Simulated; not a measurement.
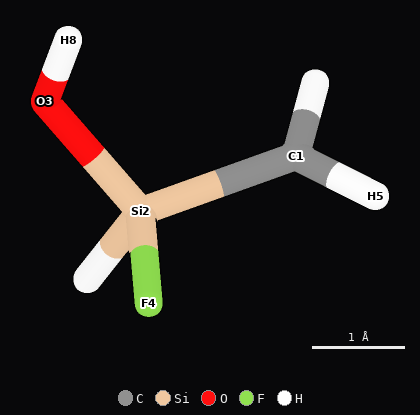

The structure as given in the input (stick view, seen at a tilt; atoms are numbered from 1 in the order of the input).

**CH$_{4}$FOSi: molecular dynamics (part 1 of 2)**

CH$_{4}$FOSi, multiplicity 2, computed with UKS revPBE-d4/6-31G*.

The geometry comes from this level: PBE0-D4/def2-TZVP. Figures and captions count atoms from 1; the log counts them from 0 in places.

**Log**
```
Functional definition: revPBE
  name "revPBE"
  cite "Zhang & Yang, Phys. Rev. Lett. 80, 890 (1998) doi:10.1103/PhysRevLett.80.890"
  cite "Perdew, Burke & Ernzerhof, Phys. Rev. Lett. 77, 3865 (1996) doi:10.1103/PhysRevLett.77.3865"
  parameter kappa = 1.245
  parameter beta = 0.06672455060314922
  exchange = pbe_x(kappa = kappa, mu = beta*pi^2/3)
  correlation = pbe_c(beta = beta)
812 factors; their error is unknown
mean field evaluation 1: about -13732.7911 eV, gradient 4.6e1 eV
mean field evaluation 2: about -13713.4266 eV, gradient 8.4e1 eV
mean field evaluation 4: about -13740.4863 eV, gradient 4.2e0 eV
mean field evaluation 8: about -13740.5558 eV, gradient 1.0e-1 eV
mean field evaluation 16: about -13740.4959 eV, gradient 4.0e-5 eV
mean field -13740.49589502 eV, -504.9539104992 hartree, gradient 4.0e-5 eV, S^2 0.753282; 0 other end points of the search recorded, 0 dependent functions left out
the calculation of the forces begins
reference -13740.49593423 eV, -504.9539119404 hartree; 21, 20 occupied and 51, 52 virtual orbitals, 812 factors
md step     0: t =     0.00 fs  T =  1312.5 K  F+E_penalty+E_count = -13740.92060183 eV  E_kin = 1.357230 eV  (28 SCF iters)
these checks for a lower state are left out or cut short: starts, cluster_reference, orbital_swaps, neighbouring_geometries, increment
812 factors; their error is unknown
mean field -13740.47256055 eV, -504.9530529733 hartree, gradient 9.1e-6 eV, S^2 0.753286; 0 other end points of the search recorded, 0 dependent functions left out
the calculation of the forces begins
reference -13740.47259984 eV, -504.9530544171 hartree; 21, 20 occupied and 51, 52 virtual orbitals, 812 factors
md step     1: t =     0.50 fs  T =  1290.8 K  F+E_penalty+E_count = -13740.89754200 eV  E_kin = 1.334816 eV  (31 SCF iters, 3 dispersion substeps)
[... from here on the SCF iterations and repeated set-up lines of each step are left out, up to the last step ...]
md step     2: t =     1.00 fs  T =  1247.2 K  F+E_penalty+E_count = -13740.81979373 eV  E_kin = 1.289753 eV  (30 SCF iters, 3 dispersion substeps)
md step     3: t =     1.50 fs  T =  1165.3 K  F+E_penalty+E_count = -13740.71335472 eV  E_kin = 1.204993 eV  (31 SCF iters, 3 dispersion substeps)
md step     4: t =     2.00 fs  T =  1071.2 K  F+E_penalty+E_count = -13740.60433075 eV  E_kin = 1.107742 eV  (31 SCF iters, 3 dispersion substeps)
md step     5: t =     2.50 fs  T =  1089.7 K  F+E_penalty+E_count = -13740.50178219 eV  E_kin = 1.126872 eV  (31 SCF iters, 3 dispersion substeps)
md step     6: t =     3.00 fs  T =   979.4 K  F+E_penalty+E_count = -13740.42465177 eV  E_kin = 1.012822 eV  (31 SCF iters, 3 dispersion substeps)
md step     7: t =     3.50 fs  T =  1011.9 K  F+E_penalty+E_count = -13740.37565380 eV  E_kin = 1.046404 eV  (32 SCF iters, 3 dispersion substeps)
md step     8: t =     4.00 fs  T =   956.9 K  F+E_penalty+E_count = -13740.34292122 eV  E_kin = 0.989537 eV  (32 SCF iters, 3 dispersion substeps)
md step     9: t =     4.50 fs  T =   906.3 K  F+E_penalty+E_count = -13740.32208571 eV  E_kin = 0.937155 eV  (32 SCF iters, 3 dispersion substeps)
md step    10: t =     5.00 fs  T =   895.5 K  F+E_penalty+E_count = -13740.30683855 eV  E_kin = 0.926050 eV  (31 SCF iters, 3 dispersion substeps)
md step    11: t =     5.50 fs  T =   873.6 K  F+E_penalty+E_count = -13740.29070179 eV  E_kin = 0.903411 eV  (31 SCF iters, 3 dispersion substeps)
md step    12: t =     6.00 fs  T =   841.6 K  F+E_penalty+E_count = -13740.26692777 eV  E_kin = 0.870328 eV  (31 SCF iters, 3 dispersion substeps)
md step    13: t =     6.50 fs  T =   827.0 K  F+E_penalty+E_count = -13740.24555349 eV  E_kin = 0.855211 eV  (31 SCF iters, 3 dispersion substeps)
md step    14: t =     7.00 fs  T =   928.9 K  F+E_penalty+E_count = -13740.23901254 eV  E_kin = 0.960563 eV  (30 SCF iters, 3 dispersion substeps)
md step    15: t =     7.50 fs  T =   897.8 K  F+E_penalty+E_count = -13740.25141581 eV  E_kin = 0.928353 eV  (31 SCF iters, 3 dispersion substeps)
md step    16: t =     8.00 fs  T =   989.6 K  F+E_penalty+E_count = -13740.29493286 eV  E_kin = 1.023311 eV  (31 SCF iters, 3 dispersion substeps)
md step    17: t =     8.50 fs  T =  1052.1 K  F+E_penalty+E_count = -13740.38006183 eV  E_kin = 1.088003 eV  (31 SCF iters, 3 dispersion substeps)
md step    18: t =     9.00 fs  T =  1120.4 K  F+E_penalty+E_count = -13740.48137281 eV  E_kin = 1.158632 eV  (28 SCF iters, 3 dispersion substeps)
md step    19: t =     9.50 fs  T =  1209.2 K  F+E_penalty+E_count = -13740.57384217 eV  E_kin = 1.250392 eV  (30 SCF iters, 3 dispersion substeps)
md step    20: t =    10.00 fs  T =  1217.9 K  F+E_penalty+E_count = -13740.63067930 eV  E_kin = 1.259414 eV  (30 SCF iters, 3 dispersion substeps)
md step    21: t =    10.50 fs  T =  1196.0 K  F+E_penalty+E_count = -13740.63162644 eV  E_kin = 1.236744 eV  (30 SCF iters, 3 dispersion substeps)
md step    22: t =    11.00 fs  T =  1070.9 K  F+E_penalty+E_count = -13740.57895809 eV  E_kin = 1.107369 eV  (30 SCF iters, 3 dispersion substeps)
md step    23: t =    11.50 fs  T =   948.7 K  F+E_penalty+E_count = -13740.49393486 eV  E_kin = 0.981000 eV  (30 SCF iters, 3 dispersion substeps)
md step    24: t =    12.00 fs  T =   897.4 K  F+E_penalty+E_count = -13740.39928040 eV  E_kin = 0.927973 eV  (30 SCF iters, 3 dispersion substeps)
md step    25: t =    12.50 fs  T =   839.6 K  F+E_penalty+E_count = -13740.30569094 eV  E_kin = 0.868209 eV  (30 SCF iters, 3 dispersion substeps)
md step    26: t =    13.00 fs  T =   706.1 K  F+E_penalty+E_count = -13740.22292160 eV  E_kin = 0.730158 eV  (31 SCF iters, 3 dispersion substeps)
md step    27: t =    13.50 fs  T =   714.2 K  F+E_penalty+E_count = -13740.16088727 eV  E_kin = 0.738590 eV  (31 SCF iters, 3 dispersion substeps)
md step    28: t =    14.00 fs  T =   756.8 K  F+E_penalty+E_count = -13740.11640136 eV  E_kin = 0.782635 eV  (31 SCF iters, 3 dispersion substeps)
md step    29: t =    14.50 fs  T =   786.0 K  F+E_penalty+E_count = -13740.08519769 eV  E_kin = 0.812815 eV  (31 SCF iters, 3 dispersion substeps)
these checks for a lower state are left out or cut short: starts, cluster_reference, orbital_swaps, neighbouring_geometries, increment
812 factors; their error is unknown
mean field -13739.64559790 eV, -504.9226626566 hartree, gradient 1.8e-5 eV, S^2 0.754129; 0 other end points of the search recorded, 0 dependent functions left out
the calculation of the forces begins
reference -13739.64563878 eV, -504.9226641587 hartree; 21, 20 occupied and 51, 52 virtual orbitals, 812 factors
812 factors; their error is unknown
mean field evaluation 256: about -13739.7062 eV, gradient 2.8e-2 eV
mean field -13739.64559790 eV, -504.9226626566 hartree, gradient 1.8e-5 eV, S^2 0.754129; 1 other end points of the search recorded, 0 dependent functions left out
the calculation of the forces begins
reference -13739.64563878 eV, -504.9226641587 hartree; 21, 20 occupied and 51, 52 virtual orbitals, 812 factors
md step    30: t =    15.00 fs  T =   918.0 K  F+E_penalty+E_count = -13740.06963531 eV  E_kin = 0.949330 eV  (30 SCF iters, 3 dispersion substeps)
```

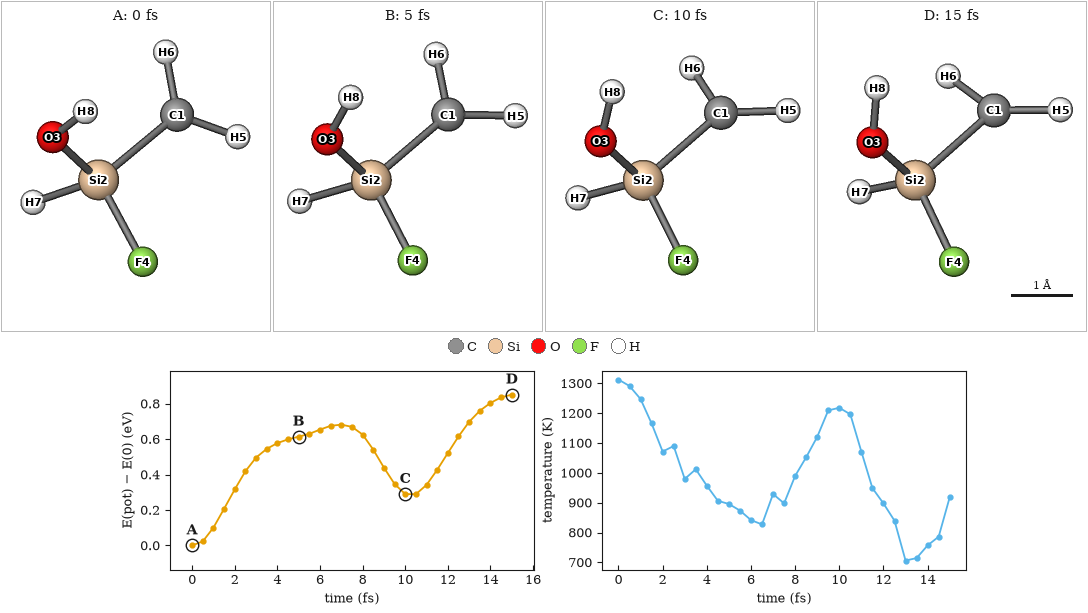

Frames of the molecular dynamics (ball-and-stick, seen at a tilt) above the curves, on which the letters mark them. The trajectory kept here has 31 frames over 15 fs. The temperature starts at 1312 K, ranges from 706 to 1312 K and averages 958 K over the second half. The potential energy ends 0.851 eV above its first value. After an unweighted best fit of the last frame on the first, the root-mean-square displacement is 0.36 Å, and H6 has moved furthest (0.64 Å).

```
Total energy: -13740.06967619 eV, -504.9382472461 hartree
Atom 0 at    -1.225662     0.541152     0.170228 Å, force     0.567097    -2.459732    -0.729951 eV/Å
Atom 1 at     0.341887    -0.259020    -0.488613 Å, force     0.356349     2.490645     2.989176 eV/Å
Atom 2 at     1.378076    -0.739725     0.731138 Å, force     0.278225    -0.547673     0.025556 eV/Å
Atom 3 at     1.280220     0.778838    -1.262051 Å, force     0.406204     0.501602    -1.031888 eV/Å
Atom 4 at    -1.406085     1.620833     0.362175 Å, force    -0.679763    -0.925263     0.143339 eV/Å
Atom 5 at    -1.860237    -0.472460     0.205039 Å, force    -0.055627     2.808513     0.476852 eV/Å
Atom 6 at    -0.094011    -1.328025    -1.246194 Å, force    -0.519935    -2.029647    -1.635650 eV/Å
Atom 7 at     1.210628    -0.784306     1.687718 Å, force    -0.352550     0.161555    -0.237435 eV/Å
Dipole moment:    -0.387457    -0.107504     0.335888 e Å
```

**Trajectory as extended XYZ (Å, eV, eV/Å), 31 frames, from step=0 to step=30**
```
8
Properties=species:S:1:pos:R:3:forces:R:3 step=0 time_fs=0.0 energy=-13740.92060 temperature=1312.5
C    -1.1379    0.5004    0.2127   -0.0393  -0.0084   0.0506
Si    0.3683   -0.2753   -0.4832   -0.6894  -0.1943  -0.2345
O     1.3552   -0.8750    0.6717    0.5546  -1.0695   0.2088
F     1.1145    0.8551   -1.3323    0.5355   0.8754  -0.6627
H    -1.4963    1.4745   -0.1051   -0.1503   0.3481  -0.0909
H    -1.7677   -0.0034    0.9398   -0.2485  -0.1521   0.2597
H     0.1023   -1.4103   -1.3892   -0.0744  -0.3214  -0.1537
H     1.5539   -0.3233    1.4298    0.1118   0.5221   0.6227
8
Properties=species:S:1:pos:R:3:forces:R:3 step=1 time_fs=0.5 energy=-13740.89754 temperature=1290.8
C    -1.1346    0.5027    0.2104   -0.4959  -1.0492   0.8977
Si    0.3666   -0.2740   -0.4842   -0.7405  -0.4977  -0.3704
O     1.3549   -0.8694    0.6691    0.7052  -0.8223   0.6997
F     1.1189    0.8503   -1.3298    0.5720   0.9469  -0.7515
H    -1.5186    1.4534   -0.0728   -0.3196   1.1345  -0.4103
H    -1.7985   -0.0173    0.9342    0.3274   0.1008  -0.2575
H     0.0945   -1.4287   -1.3958   -0.0121  -0.0337   0.0534
H     1.5413   -0.3347    1.4558   -0.0365   0.2207   0.1390
8
Properties=species:S:1:pos:R:3:forces:R:3 step=2 time_fs=1.0 energy=-13740.81979 temperature=1247.2
C    -1.1312    0.5052    0.2079   -0.8800  -1.9615   1.5705
Si    0.3647   -0.2728   -0.4851   -0.7847  -0.7744  -0.4786
O     1.3544   -0.8640    0.6670    0.8406  -0.5895   1.2155
F     1.1235    0.8455   -1.3270    0.6087   1.0119  -0.8371
H    -1.5403    1.4353   -0.0403   -0.5017   1.8578  -0.6684
H    -1.8295   -0.0296    0.9276    0.8420   0.2916  -0.6583
H     0.0843   -1.4463   -1.4027    0.0505   0.2284   0.2399
H     1.5318   -0.3463    1.4818   -0.1752  -0.0642  -0.3834
8
Properties=species:S:1:pos:R:3:forces:R:3 step=3 time_fs=1.5 energy=-13740.71335 temperature=1165.3
C    -1.1280    0.5078    0.2060   -1.2448  -2.5395   2.0012
Si    0.3633   -0.2715   -0.4861   -0.8398  -1.0199  -0.5446
O     1.3540   -0.8585    0.6656    0.9565  -0.3909   1.7224
F     1.1282    0.8408   -1.3240    0.6509   1.0785  -0.9238
H    -1.5625    1.4236   -0.0097   -0.6004   2.3160  -0.8157
H    -1.8597   -0.0397    0.9184    1.2643   0.4094  -0.9315
H     0.0733   -1.4623   -1.4095    0.1104   0.4567   0.3996
H     1.5220   -0.3593    1.5090   -0.2971  -0.3103  -0.9076
8
Properties=species:S:1:pos:R:3:forces:R:3 step=4 time_fs=2.0 energy=-13740.60433 temperature=1071.2
C    -1.1254    0.5104    0.2046   -1.6525  -2.6895   2.2098
Si    0.3621   -0.2699   -0.4870   -0.9054  -1.2604  -0.5819
O     1.3539   -0.8531    0.6649    1.0338  -0.2381   2.1689
F     1.1330    0.8368   -1.3210    0.6945   1.1423  -1.0072
H    -1.5859    1.4187    0.0168   -0.5463   2.4197  -0.8616
H    -1.8888   -0.0453    0.9065    1.5919   0.4507  -1.0901
H     0.0612   -1.4780   -1.4170    0.1724   0.6729   0.5469
H     1.5098   -0.3734    1.5362   -0.3882  -0.4975  -1.3847
8
Properties=species:S:1:pos:R:3:forces:R:3 step=5 time_fs=2.5 energy=-13740.50178 temperature=1089.7
C    -1.1232    0.5128    0.2031   -2.1212  -2.4813   2.2637
Si    0.3610   -0.2682   -0.4881   -0.9798  -1.4974  -0.6082
O     1.3536   -0.8474    0.6648    1.0793  -0.1408   2.5402
F     1.1378    0.8330   -1.3179    0.7391   1.2018  -1.0889
H    -1.6099    1.4197    0.0398   -0.3401   2.2280  -0.8445
H    -1.9154   -0.0472    0.8908    1.8319   0.4295  -1.1583
H     0.0481   -1.4947   -1.4249    0.2374   0.8826   0.6843
H     1.4956   -0.3881    1.5617   -0.4466  -0.6223  -1.7884
8
Properties=species:S:1:pos:R:3:forces:R:3 step=6 time_fs=3.0 energy=-13740.42465 temperature=979.4
C    -1.1213    0.5148    0.2015   -2.6261  -1.9588   2.1903
Si    0.3602   -0.2667   -0.4892   -1.0571  -1.6868  -0.6278
O     1.3527   -0.8414    0.6652    1.0972  -0.1364   2.7577
F     1.1430    0.8293   -1.3146    0.7853   1.2563  -1.1656
H    -1.6348    1.4267    0.0609    0.0145   1.7820  -0.7892
H    -1.9357   -0.0466    0.8701    1.9587   0.3443  -1.1331
H     0.0345   -1.5089   -1.4330    0.2977   1.0532   0.7973
H     1.4815   -0.4044    1.5821   -0.4701  -0.6538  -2.0296
8
Properties=species:S:1:pos:R:3:forces:R:3 step=7 time_fs=3.5 energy=-13740.37565 temperature=1011.9
C    -1.1195    0.5161    0.2007   -3.1326  -1.2117   2.0364
Si    0.3591   -0.2651   -0.4898   -1.1106  -1.8274  -0.6540
O     1.3514   -0.8351    0.6660    1.0892  -0.2097   2.8064
F     1.1484    0.8257   -1.3114    0.8254   1.2998  -1.2289
H    -1.6601    1.4389    0.0816    0.4741   1.1736  -0.7245
H    -1.9482   -0.0441    0.8455    1.9694   0.1996  -1.0278
H     0.0209   -1.5185   -1.4409    0.3493   1.1799   0.8862
H     1.4672   -0.4225    1.5965   -0.4642  -0.6041  -2.0940
8
Properties=species:S:1:pos:R:3:forces:R:3 step=8 time_fs=4.0 energy=-13740.34292 temperature=956.9
C    -1.1183    0.5165    0.2004   -3.5544  -0.4061   1.8356
Si    0.3581   -0.2635   -0.4905   -1.1574  -1.9297  -0.6654
O     1.3501   -0.8283    0.6669    1.0643  -0.3280   2.7249
F     1.1541    0.8226   -1.3079    0.8613   1.3383  -1.2859
H    -1.6822    1.4555    0.1007    0.9468   0.5439  -0.6684
H    -1.9561   -0.0402    0.8171    1.8840   0.0175  -0.8691
H     0.0089   -1.5251   -1.4465    0.3903   1.2688   0.9448
H     1.4510   -0.4412    1.6059   -0.4350  -0.5046  -2.0166
8
Properties=species:S:1:pos:R:3:forces:R:3 step=9 time_fs=4.5 energy=-13740.32209 temperature=906.3
C    -1.1185    0.5168    0.2000   -3.7918   0.3425   1.6002
Si    0.3574   -0.2622   -0.4914   -1.2194  -2.0185  -0.6256
O     1.3490   -0.8217    0.6685    1.0182  -0.4854   2.4747
F     1.1594    0.8190   -1.3042    0.9113   1.3941  -1.3549
H    -1.6998    1.4750    0.1182    1.3568  -0.0143  -0.6278
H    -1.9593   -0.0357    0.7868    1.6973  -0.1927  -0.6706
H     0.0001   -1.5301   -1.4486    0.4175   1.3280   0.9742
H     1.4343   -0.4611    1.6102   -0.3899  -0.3537  -1.7701
8
Properties=species:S:1:pos:R:3:forces:R:3 step=10 time_fs=5.0 energy=-13740.30684 temperature=895.5
C    -1.1195    0.5172    0.1989   -3.8119   1.0216   1.3259
Si    0.3568   -0.2611   -0.4924   -1.2751  -2.0954  -0.5571
O     1.3478   -0.8158    0.6703    0.9571  -0.6738   2.0457
F     1.1644    0.8154   -1.3005    0.9694   1.4559  -1.4271
H    -1.7127    1.4955    0.1346    1.6778  -0.4732  -0.5997
H    -1.9569   -0.0320    0.7536    1.3871  -0.4412  -0.4231
H    -0.0068   -1.5338   -1.4487    0.4350   1.3670   0.9860
H     1.4185   -0.4824    1.6100   -0.3394  -0.1608  -1.3506
```

Time and hardware: the run behind this (8 atoms in its input) took 14 s (wall time) on 4 threads of Intel Xeon Platinum 8581C. Launch command: `dft run in.yaml --threads 4 --pin off --events-out ev --progress --plain --max-ram 10444MiB`. The host was shared, and the program was a development build.
